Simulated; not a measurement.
# Zn vacancy in Ba₂ZnF₆: how the atoms around it move

A Zn vacancy in Ba₂ZnF₆, a crystal with space group I4/mmm: charge state −1, in a supercell of 53 atoms whose total spin moment was set to 1 μB. The atoms were relaxed with PBEsol.

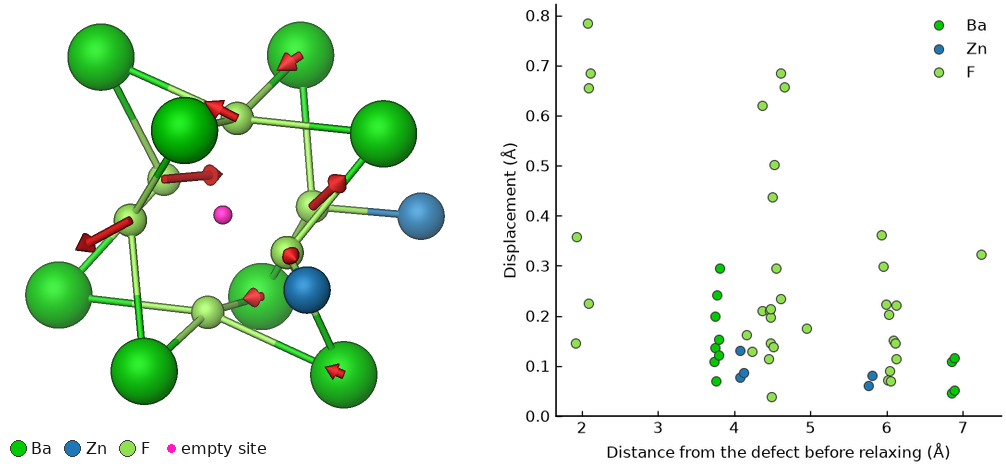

Left: the surroundings of the defect before relaxing, with arrows 2 times as long as the displacements. Right: how far each atom moves.

The nearest neighbours of the empty site are six F. Their distance from it grows from 2.03 to 2.23 Å on average. Most of their motion is sideways. The largest displacement is 0.78 Å; beyond 4.1 Å, half the shortest distance between a defect and its periodic image, no atom moves by more than 0.69 Å.

The run (relaxation of atoms, PBEsol, spin-polarised, Ba12Zn5F36, 53 atoms, charge -1, k-mesh 1×1×1, cutoff 420 eV) took 8.4 min on 4 threads of Arm Neoverse V2, shared host.
